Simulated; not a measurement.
# Si₂F (doublet): wB97M-V, B2PLYP, RPA-PBE over vertical spin and charge gaps and displaced geometries, cc-pVDZ

How well do these functionals follow the top wave-function level for Si₂F (doublet) over vertical spin and charge gaps and displaced geometries?

Program: an electronic-structure code, Gaussian basis. Level of theory: cc-pVDZ, all electrons in the functionals, frozen cores in the correlation of double hybrids and RPA. These are calculated values, not measurements.

To be run: wB97M-V, B2PLYP, RPA-PBE, at charge 0, doublet; charge 0, quartet; charge 1, singlet; charge 1, triplet; displaced geometry v1; displaced geometry v2.

29 further runs of the same task are left out: 8 for a known fault of the program, 7 that didn't finish, 14 set aside as unsound or not needed.

## Step 1: What is computed

The geometry is a PBE0/def2-TZVP stationary point (not a proven minimum).

3 atoms, charge 0, spin multiplicity 2.

Atoms are counted from 1 here; the program's logs count them from 0.

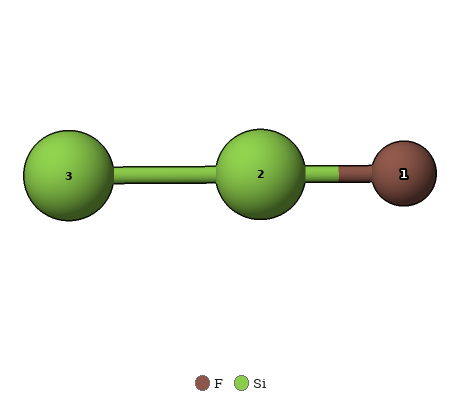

The geometry (fluorine brown, silicon green); atoms are numbered from 1 in the order of the file.

No dispersion term is added; wB97M-V holds VV10 nonlocal correlation.

The geometry shown and the zero of energy belong to the point charge 0, doublet. The yardstick, UCCSDT(Q), and other wave-function levels (R restricted, U unrestricted, valence and pair active spaces) come from earlier runs.

## Step 2: wB97M-V, charge 0, doublet

Contents of in.yaml:

```yaml
crystal:
  periodic: [false, false, false]
  atoms:
    - {symbol: F, position_ang: [0.000000, 0.000000, -1.771600]}
    - {symbol: Si, position_ang: [0.000000, 0.000000, -0.179400]}
    - {symbol: Si, position_ang: [0.000000, 0.000000, 1.951000]}
basis:
  gaussian: {orbitals: cc-pVDZ}
magnetization: {spin_polarized: true, initial_magnetization: 1}
hamiltonian: {xc: {name: wB97M-V}}
output: {orbitals: {seedname: orbitals}}
```

Command:

```bash
dft run in.yaml --threads 1 --pin off --events-out ev --progress --plain --max-ram 2393MiB
```

The log of the run, shortened:

```text
Functional definition: wB97M-V
  name "wB97M-V"
  cite "Mardirossian & Head-Gordon, J. Chem. Phys. 144, 214110 (2016) doi:10.1063/1.4952647"
  cite "Becke, J. Chem. Phys. 107, 8554 (1997) doi:10.1063/1.475007"
  cite "Vydrov & Van Voorhis, J. Chem. Phys. 133, 244103 (2010) doi:10.1063/1.3521275"
  # Of w^i u^j: cxij and so on, Table III.
[...]
  gx(w, u) = 1 - cx + cx01*u + cx10*w
  gss(w, u) = css00 + css04*u^4 + css10*w + css20*w^2 + css43*w^4*u^3
  gos(w, u) = cos00 + cos10*w + (cos20 + cos21*u)*w^2 + (cos60 + cos61*u)*w^6
[...]
      + integral(e_c_pw_mod_opposite_spin*gos(b97_w_opposite, b97_u_opposite)) + vv10(b, c)
499 factors; integrals over basis functions are off by at most 8.6e-4 eV
147 factors; integrals over basis functions are off by at most 1.2e-5 eV
[...]
mean field -18468.16203908 eV, -678.6924367665 hartree, gradient 3.0e-5 eV, S^2 0.751158; 0 other end points of the search recorded, 0 dependent functions left out
reference -18468.16206963 eV, -678.6924378890 hartree; 19, 18 occupied and 31, 32 virtual orbitals, 499 factors
Total energy: -18468.16206963 eV, -678.6924378890 hartree
```

Wall time 8.5 s (1 thread of Arm Neoverse V2, shared host).

From the report: ⟨S²⟩ of the determinant 0.751 (pure doublet: 0.75).

## Step 3: wB97M-V, charge 0, quartet

Edit in.yaml of step 2 so:

```diff
@@ -8,3 +8,3 @@
   gaussian: {orbitals: cc-pVDZ}
-magnetization: {spin_polarized: true, initial_magnetization: 1}
+magnetization: {spin_polarized: true, initial_magnetization: 3}
 hamiltonian: {xc: {name: wB97M-V}}
```

Launched as before.

The log of the run, shortened:

```text
Functional definition: wB97M-V
  name "wB97M-V"
  cite "Mardirossian & Head-Gordon, J. Chem. Phys. 144, 214110 (2016) doi:10.1063/1.4952647"
  cite "Becke, J. Chem. Phys. 107, 8554 (1997) doi:10.1063/1.475007"
  cite "Vydrov & Van Voorhis, J. Chem. Phys. 133, 244103 (2010) doi:10.1063/1.3521275"
  # Of w^i u^j: cxij and so on, Table III.
[...]
  gx(w, u) = 1 - cx + cx01*u + cx10*w
  gss(w, u) = css00 + css04*u^4 + css10*w + css20*w^2 + css43*w^4*u^3
  gos(w, u) = cos00 + cos10*w + (cos20 + cos21*u)*w^2 + (cos60 + cos61*u)*w^6
[...]
      + integral(e_c_pw_mod_opposite_spin*gos(b97_w_opposite, b97_u_opposite)) + vv10(b, c)
499 factors; integrals over basis functions are off by at most 8.6e-4 eV
147 factors; integrals over basis functions are off by at most 1.2e-5 eV
[...]
mean field -18466.60116034 eV, -678.6350755308 hartree, gradient 4.0e-5 eV, S^2 3.751263; 1 other end points of the search recorded, 0 dependent functions left out
reference -18466.60119031 eV, -678.6350766320 hartree; 20, 17 occupied and 30, 33 virtual orbitals, 499 factors
Total energy: -18466.60119031 eV, -678.6350766320 hartree
```

Run time: 8.5 s. Hardware: 1 thread of Arm Neoverse V2, shared host.

From the report: ⟨S²⟩ of the determinant 3.751 (pure quartet: 3.75).

From charge 0, doublet: +150.6 kJ/mol.

## Step 4: wB97M-V, charge 1, singlet

Edit in.yaml of step 3 so:

```diff
@@ -8,3 +8,4 @@
   gaussian: {orbitals: cc-pVDZ}
-magnetization: {spin_polarized: true, initial_magnetization: 3}
+total_charge: 1
+magnetization: {spin_polarized: true, initial_magnetization: 0}
 hamiltonian: {xc: {name: wB97M-V}}
```

The command is unchanged.

The log of the run, shortened:

```text
Functional definition: wB97M-V
  name "wB97M-V"
  cite "Mardirossian & Head-Gordon, J. Chem. Phys. 144, 214110 (2016) doi:10.1063/1.4952647"
  cite "Becke, J. Chem. Phys. 107, 8554 (1997) doi:10.1063/1.475007"
  cite "Vydrov & Van Voorhis, J. Chem. Phys. 133, 244103 (2010) doi:10.1063/1.3521275"
  # Of w^i u^j: cxij and so on, Table III.
[...]
  gx(w, u) = 1 - cx + cx01*u + cx10*w
  gss(w, u) = css00 + css04*u^4 + css10*w + css20*w^2 + css43*w^4*u^3
  gos(w, u) = cos00 + cos10*w + (cos20 + cos21*u)*w^2 + (cos60 + cos61*u)*w^6
[...]
      + integral(e_c_pw_mod_opposite_spin*gos(b97_w_opposite, b97_u_opposite)) + vv10(b, c)
499 factors; integrals over basis functions are off by at most 8.6e-4 eV
147 factors; integrals over basis functions are off by at most 1.2e-5 eV
[...]
mean field -18460.03875516 eV, -678.3939115884 hartree, gradient 3.1e-5 eV, S^2 1.001644; 5 other end points of the search recorded, 0 dependent functions left out
reference -18460.03878736 eV, -678.3939127718 hartree; 18, 18 occupied and 32, 32 virtual orbitals, 499 factors
Total energy: -18460.03878736 eV, -678.3939127718 hartree
```

Wall time 23 s (1 thread of Arm Neoverse V2, shared host).

From the report: ⟨S²⟩ of the determinant 1.002 (pure singlet: 0.00). The determinant is far from a pure spin state, so its energy mixes those of several spin states (harmless only where they are near-degenerate, as at dissociation).

From charge 0, doublet: +783.8 kJ/mol.

## Step 5: wB97M-V, charge 1, triplet

Edit in.yaml of step 4 so:

```diff
@@ -9,3 +9,3 @@
 total_charge: 1
-magnetization: {spin_polarized: true, initial_magnetization: 0}
+magnetization: {spin_polarized: true, initial_magnetization: 2}
 hamiltonian: {xc: {name: wB97M-V}}
```

The command is unchanged.

The log of the run, shortened:

```text
Functional definition: wB97M-V
  name "wB97M-V"
  cite "Mardirossian & Head-Gordon, J. Chem. Phys. 144, 214110 (2016) doi:10.1063/1.4952647"
  cite "Becke, J. Chem. Phys. 107, 8554 (1997) doi:10.1063/1.475007"
  cite "Vydrov & Van Voorhis, J. Chem. Phys. 133, 244103 (2010) doi:10.1063/1.3521275"
  # Of w^i u^j: cxij and so on, Table III.
[...]
  gx(w, u) = 1 - cx + cx01*u + cx10*w
  gss(w, u) = css00 + css04*u^4 + css10*w + css20*w^2 + css43*w^4*u^3
  gos(w, u) = cos00 + cos10*w + (cos20 + cos21*u)*w^2 + (cos60 + cos61*u)*w^6
[...]
      + integral(e_c_pw_mod_opposite_spin*gos(b97_w_opposite, b97_u_opposite)) + vv10(b, c)
499 factors; integrals over basis functions are off by at most 8.6e-4 eV
147 factors; integrals over basis functions are off by at most 1.2e-5 eV
[...]
mean field -18460.35878883 eV, -678.4056726088 hartree, gradient 4.3e-5 eV, S^2 2.002792; 0 other end points of the search recorded, 0 dependent functions left out
reference -18460.35882058 eV, -678.4056737758 hartree; 19, 17 occupied and 31, 33 virtual orbitals, 499 factors
Total energy: -18460.35882058 eV, -678.4056737758 hartree
```

Wall time 8 s (1 thread of Arm Neoverse V2, shared host).

From the report: ⟨S²⟩ of the determinant 2.003 (pure triplet: 2.00).

From charge 0, doublet: +752.9 kJ/mol.

## Step 6: wB97M-V, displaced geometry v1

Contents of in.yaml:

```yaml
crystal:
  periodic: [false, false, false]
  atoms:
    - {symbol: F, position_ang: [-0.015433, -0.009008, -1.749960]}
    - {symbol: Si, position_ang: [-0.016266, -0.025151, -0.168913]}
    - {symbol: Si, position_ang: [0.031698, 0.034159, 1.918873]}
basis:
  gaussian: {orbitals: cc-pVDZ}
magnetization: {spin_polarized: true, initial_magnetization: 1}
hamiltonian: {xc: {name: wB97M-V}}
output: {forces: true, orbitals: {seedname: orbitals}}
```

The command is unchanged.

The log of the run, shortened:

```text
Functional definition: wB97M-V
  name "wB97M-V"
  cite "Mardirossian & Head-Gordon, J. Chem. Phys. 144, 214110 (2016) doi:10.1063/1.4952647"
  cite "Becke, J. Chem. Phys. 107, 8554 (1997) doi:10.1063/1.475007"
  cite "Vydrov & Van Voorhis, J. Chem. Phys. 133, 244103 (2010) doi:10.1063/1.3521275"
  # Of w^i u^j: cxij and so on, Table III.
[...]
  gx(w, u) = 1 - cx + cx01*u + cx10*w
  gss(w, u) = css00 + css04*u^4 + css10*w + css20*w^2 + css43*w^4*u^3
  gos(w, u) = cos00 + cos10*w + (cos20 + cos21*u)*w^2 + (cos60 + cos61*u)*w^6
[...]
      + integral(e_c_pw_mod_opposite_spin*gos(b97_w_opposite, b97_u_opposite)) + vv10(b, c)
499 factors; integrals over basis functions are off by at most 9.2e-4 eV
147 factors; integrals over basis functions are off by at most 1.2e-5 eV
[...]
mean field -18468.11402365 eV, -678.6906722320 hartree, gradient 8.9e-11 eV, S^2 0.751200; 2 other end points of the search recorded, 0 dependent functions left out
[...]
reference -18468.11405417 eV, -678.6906733535 hartree; 19, 18 occupied and 31, 32 virtual orbitals, 499 factors
Total energy: -18468.11405417 eV, -678.6906733535 hartree
Atom 0 at    -0.015433    -0.009008    -1.749960 Å, force    -0.004849     0.012839    -2.226652 eV/Å
Atom 1 at    -0.016266    -0.025151    -0.168913 Å, force    -0.014381    -0.034763     1.191082 eV/Å
Atom 2 at     0.031698     0.034159     1.918873 Å, force     0.019230     0.021924     1.035570 eV/Å
Dipole moment:     0.002927     0.005125    -0.033713 e Å
```

Wall time 2.4 min (1 thread of Arm Neoverse V2, shared host).

From the report: ⟨S²⟩ of the determinant 0.751 (pure doublet: 0.75).

From charge 0, doublet: +4.6 kJ/mol.

## Step 7: wB97M-V, displaced geometry v2

Contents of in.yaml:

```yaml
crystal:
  periodic: [false, false, false]
  atoms:
    - {symbol: F, position_ang: [0.084376, 0.005225, -1.776602]}
    - {symbol: Si, position_ang: [-0.080498, 0.013599, -0.172809]}
    - {symbol: Si, position_ang: [-0.003878, -0.018825, 1.949411]}
basis:
  gaussian: {orbitals: cc-pVDZ}
magnetization: {spin_polarized: true, initial_magnetization: 1}
hamiltonian: {xc: {name: wB97M-V}}
output: {orbitals: {seedname: orbitals}}
```

Same command.

The log of the run, shortened:

```text
Functional definition: wB97M-V
  name "wB97M-V"
  cite "Mardirossian & Head-Gordon, J. Chem. Phys. 144, 214110 (2016) doi:10.1063/1.4952647"
  cite "Becke, J. Chem. Phys. 107, 8554 (1997) doi:10.1063/1.475007"
  cite "Vydrov & Van Voorhis, J. Chem. Phys. 133, 244103 (2010) doi:10.1063/1.3521275"
  # Of w^i u^j: cxij and so on, Table III.
[...]
  gx(w, u) = 1 - cx + cx01*u + cx10*w
  gss(w, u) = css00 + css04*u^4 + css10*w + css20*w^2 + css43*w^4*u^3
  gos(w, u) = cos00 + cos10*w + (cos20 + cos21*u)*w^2 + (cos60 + cos61*u)*w^6
[...]
      + integral(e_c_pw_mod_opposite_spin*gos(b97_w_opposite, b97_u_opposite)) + vv10(b, c)
499 factors; integrals over basis functions are off by at most 8.6e-4 eV
148 factors; integrals over basis functions are off by at most 1.3e-5 eV
[...]
mean field -18468.18503648 eV, -678.6932819051 hartree, gradient 3.5e-6 eV, S^2 0.751266; 4 other end points of the search recorded, 0 dependent functions left out
reference -18468.18506711 eV, -678.6932830307 hartree; 19, 18 occupied and 31, 32 virtual orbitals, 499 factors
Total energy: -18468.18506711 eV, -678.6932830307 hartree
```

It took 70 s on 1 thread of Arm Neoverse V2, shared host.

From the report: ⟨S²⟩ of the determinant 0.751 (pure doublet: 0.75).

From charge 0, doublet: -2.2 kJ/mol.

## Step 8: B2PLYP, charge 0, doublet

Contents of in.yaml:

```yaml
crystal:
  periodic: [false, false, false]
  atoms:
    - {symbol: F, position_ang: [0.000000, 0.000000, -1.771600]}
    - {symbol: Si, position_ang: [0.000000, 0.000000, -0.179400]}
    - {symbol: Si, position_ang: [0.000000, 0.000000, 1.951000]}
basis:
  gaussian: {orbitals: cc-pVDZ}
magnetization: {spin_polarized: true, initial_magnetization: 1}
hamiltonian: {xc: {name: B2PLYP}}
correlation: {electrons: outside_noble_gas}
```

Same command.

The log of the run, shortened:

```text
Functional definition: B2PLYP
  name "B2PLYP"
  cite "Grimme, J. Chem. Phys. 124, 034108 (2006) doi:10.1063/1.2148954"
  cite "Becke, Phys. Rev. A 38, 3098 (1988) doi:10.1103/PhysRevA.38.3098"
  cite "Lee, Yang & Parr, Phys. Rev. B 37, 785 (1988) doi:10.1103/PhysRevB.37.785"
[...]
499 factors; integrals over basis functions are off by at most 8.6e-4 eV
[...]
mean field -18457.86833273 eV, -678.3141500354 hartree, gradient 7.3e-6 eV, S^2 0.758172; 4 other end points of the search recorded, 0 dependent functions left out
11 core orbitals not correlated: weight in the atoms' cores, before any rotation towards them, 1.000 or more for the frozen orbitals, at most 0.000 for the correlated occupied ones
reference -18457.86845093 eV, -678.3141543791 hartree; 8, 7 occupied and 31, 32 virtual orbitals, 499 factors
second order -11.85625203 eV of doubles, -0.00000000 eV of singles
Total energy: -18461.06963898 eV, -678.4317958700 hartree
```

It took 4 s on 1 thread of Arm Neoverse V2, shared host.

From the report: ⟨S²⟩ of the determinant 0.758 (pure doublet: 0.75).

## Step 9: B2PLYP, charge 0, quartet

Edit in.yaml of step 8 so:

```diff
@@ -8,3 +8,3 @@
   gaussian: {orbitals: cc-pVDZ}
-magnetization: {spin_polarized: true, initial_magnetization: 1}
+magnetization: {spin_polarized: true, initial_magnetization: 3}
 hamiltonian: {xc: {name: B2PLYP}}
```

Same command.

The log of the run, shortened:

```text
Functional definition: B2PLYP
  name "B2PLYP"
  cite "Grimme, J. Chem. Phys. 124, 034108 (2006) doi:10.1063/1.2148954"
  cite "Becke, Phys. Rev. A 38, 3098 (1988) doi:10.1103/PhysRevA.38.3098"
  cite "Lee, Yang & Parr, Phys. Rev. B 37, 785 (1988) doi:10.1103/PhysRevB.37.785"
[...]
499 factors; integrals over basis functions are off by at most 8.6e-4 eV
[...]
mean field -18456.40945986 eV, -678.2605374462 hartree, gradient 8.3e-6 eV, S^2 3.753343; 4 other end points of the search recorded, 0 dependent functions left out
11 core orbitals not correlated: weight in the atoms' cores, before any rotation towards them, 1.000 or more for the frozen orbitals, at most 0.000 for the correlated occupied ones
reference -18456.40957888 eV, -678.2605418200 hartree; 9, 6 occupied and 30, 33 virtual orbitals, 499 factors
second order -11.07283165 eV of doubles, -0.00000000 eV of singles
Total energy: -18459.39924342 eV, -678.3704099655 hartree
```

Wall time 4.4 s (1 thread of Arm Neoverse V2, shared host).

From the report: ⟨S²⟩ of the determinant 3.753 (pure quartet: 3.75).

From charge 0, doublet: +161.2 kJ/mol.

## Step 10: B2PLYP, charge 1, singlet

Edit in.yaml of step 9 so:

```diff
@@ -8,3 +8,4 @@
   gaussian: {orbitals: cc-pVDZ}
-magnetization: {spin_polarized: true, initial_magnetization: 3}
+total_charge: 1
+magnetization: {spin_polarized: true, initial_magnetization: 0}
 hamiltonian: {xc: {name: B2PLYP}}
```

Launched as before.

The log of the run, shortened:

```text
Functional definition: B2PLYP
  name "B2PLYP"
  cite "Grimme, J. Chem. Phys. 124, 034108 (2006) doi:10.1063/1.2148954"
  cite "Becke, Phys. Rev. A 38, 3098 (1988) doi:10.1103/PhysRevA.38.3098"
  cite "Lee, Yang & Parr, Phys. Rev. B 37, 785 (1988) doi:10.1103/PhysRevB.37.785"
[...]
499 factors; integrals over basis functions are off by at most 8.6e-4 eV
[...]
mean field -18450.08683145 eV, -678.0281851377 hartree, gradient 2.4e-6 eV, S^2 1.009219; 4 other end points of the search recorded, 0 dependent functions left out
11 core orbitals not correlated: weight in the atoms' cores, before any rotation towards them, 1.000 or more for the frozen orbitals, at most 0.000 for the correlated occupied ones
reference -18450.08694812 eV, -678.0281894251 hartree; 7, 7 occupied and 32, 32 virtual orbitals, 499 factors
second order -10.76417741 eV of doubles, -0.00000000 eV of singles
Total energy: -18452.99327602 eV, -678.1349950056 hartree
```

Run time: 5.5 s. Hardware: 1 thread of Arm Neoverse V2, shared host.

From the report: ⟨S²⟩ of the determinant 1.009 (pure singlet: 0.00). The determinant is far from a pure spin state, so its energy mixes those of several spin states (harmless only where they are near-degenerate, as at dissociation).

From charge 0, doublet: +779.3 kJ/mol.

## Step 11: B2PLYP, charge 1, triplet

Edit in.yaml of step 10 so:

```diff
@@ -9,3 +9,3 @@
 total_charge: 1
-magnetization: {spin_polarized: true, initial_magnetization: 0}
+magnetization: {spin_polarized: true, initial_magnetization: 2}
 hamiltonian: {xc: {name: B2PLYP}}
```

Same command.

The log of the run, shortened:

```text
Functional definition: B2PLYP
  name "B2PLYP"
  cite "Grimme, J. Chem. Phys. 124, 034108 (2006) doi:10.1063/1.2148954"
  cite "Becke, Phys. Rev. A 38, 3098 (1988) doi:10.1103/PhysRevA.38.3098"
  cite "Lee, Yang & Parr, Phys. Rev. B 37, 785 (1988) doi:10.1103/PhysRevB.37.785"
[...]
499 factors; integrals over basis functions are off by at most 8.6e-4 eV
[...]
mean field -18450.32193074 eV, -678.0368248775 hartree, gradient 6.3e-6 eV, S^2 2.019664; 0 other end points of the search recorded, 0 dependent functions left out
11 core orbitals not correlated: weight in the atoms' cores, before any rotation towards them, 1.000 or more for the frozen orbitals, at most 0.000 for the correlated occupied ones
reference -18450.32204791 eV, -678.0368291832 hartree; 8, 6 occupied and 31, 33 virtual orbitals, 499 factors
second order -10.70458478 eV of doubles, -0.00000000 eV of singles
Total energy: -18453.21228580 eV, -678.1430434666 hartree
```

Wall time 2.1 s (1 thread of Arm Neoverse V2, shared host).

From the report: ⟨S²⟩ of the determinant 2.020 (pure triplet: 2.00).

From charge 0, doublet: +758.1 kJ/mol.

## Step 12: B2PLYP, displaced geometry v1

Contents of in.yaml:

```yaml
crystal:
  periodic: [false, false, false]
  atoms:
    - {symbol: F, position_ang: [-0.015433, -0.009008, -1.749960]}
    - {symbol: Si, position_ang: [-0.016266, -0.025151, -0.168913]}
    - {symbol: Si, position_ang: [0.031698, 0.034159, 1.918873]}
basis:
  gaussian: {orbitals: cc-pVDZ}
magnetization: {spin_polarized: true, initial_magnetization: 1}
hamiltonian: {xc: {name: B2PLYP}}
correlation: {electrons: outside_noble_gas}
```

The command is unchanged.

The log of the run, shortened:

```text
Functional definition: B2PLYP
  name "B2PLYP"
  cite "Grimme, J. Chem. Phys. 124, 034108 (2006) doi:10.1063/1.2148954"
  cite "Becke, Phys. Rev. A 38, 3098 (1988) doi:10.1103/PhysRevA.38.3098"
  cite "Lee, Yang & Parr, Phys. Rev. B 37, 785 (1988) doi:10.1103/PhysRevB.37.785"
[...]
499 factors; integrals over basis functions are off by at most 9.2e-4 eV
[...]
mean field -18457.82662313 eV, -678.3126172358 hartree, gradient 2.0e-10 eV, S^2 0.758135; 6 other end points of the search recorded, 0 dependent functions left out
11 core orbitals not correlated: weight in the atoms' cores, before any rotation towards them, 1.000 or more for the frozen orbitals, at most 0.000 for the correlated occupied ones
reference -18457.82674137 eV, -678.3126215812 hartree; 8, 7 occupied and 31, 32 virtual orbitals, 499 factors
second order -11.76723759 eV of doubles, -0.00000000 eV of singles
Total energy: -18461.00389552 eV, -678.4293798427 hartree
```

It took 21 s on 1 thread of Arm Neoverse V2, shared host.

From the report: ⟨S²⟩ of the determinant 0.758 (pure doublet: 0.75).

From charge 0, doublet: +6.3 kJ/mol.

## Step 13: B2PLYP, displaced geometry v2

Contents of in.yaml:

```yaml
crystal:
  periodic: [false, false, false]
  atoms:
    - {symbol: F, position_ang: [0.084376, 0.005225, -1.776602]}
    - {symbol: Si, position_ang: [-0.080498, 0.013599, -0.172809]}
    - {symbol: Si, position_ang: [-0.003878, -0.018825, 1.949411]}
basis:
  gaussian: {orbitals: cc-pVDZ}
magnetization: {spin_polarized: true, initial_magnetization: 1}
hamiltonian: {xc: {name: B2PLYP}}
correlation: {electrons: outside_noble_gas}
```

The command is unchanged.

The log of the run, shortened:

```text
Functional definition: B2PLYP
  name "B2PLYP"
  cite "Grimme, J. Chem. Phys. 124, 034108 (2006) doi:10.1063/1.2148954"
  cite "Becke, Phys. Rev. A 38, 3098 (1988) doi:10.1103/PhysRevA.38.3098"
  cite "Lee, Yang & Parr, Phys. Rev. B 37, 785 (1988) doi:10.1103/PhysRevB.37.785"
[...]
499 factors; integrals over basis functions are off by at most 8.6e-4 eV
[...]
mean field -18457.88630163 eV, -678.3148103804 hartree, gradient 2.2e-10 eV, S^2 0.758339; 7 other end points of the search recorded, 0 dependent functions left out
11 core orbitals not correlated: weight in the atoms' cores, before any rotation towards them, 1.000 or more for the frozen orbitals, at most 0.000 for the correlated occupied ones
reference -18457.88641909 eV, -678.3148146968 hartree; 8, 7 occupied and 31, 32 virtual orbitals, 499 factors
second order -11.87100341 eV of doubles, -0.00000000 eV of singles
Total energy: -18461.09159001 eV, -678.4326025556 hartree
```

It took 42 s on 1 thread of Arm Neoverse V2, shared host.

From the report: ⟨S²⟩ of the determinant 0.758 (pure doublet: 0.75).

From charge 0, doublet: -2.1 kJ/mol.

[end of part 1 of 2]
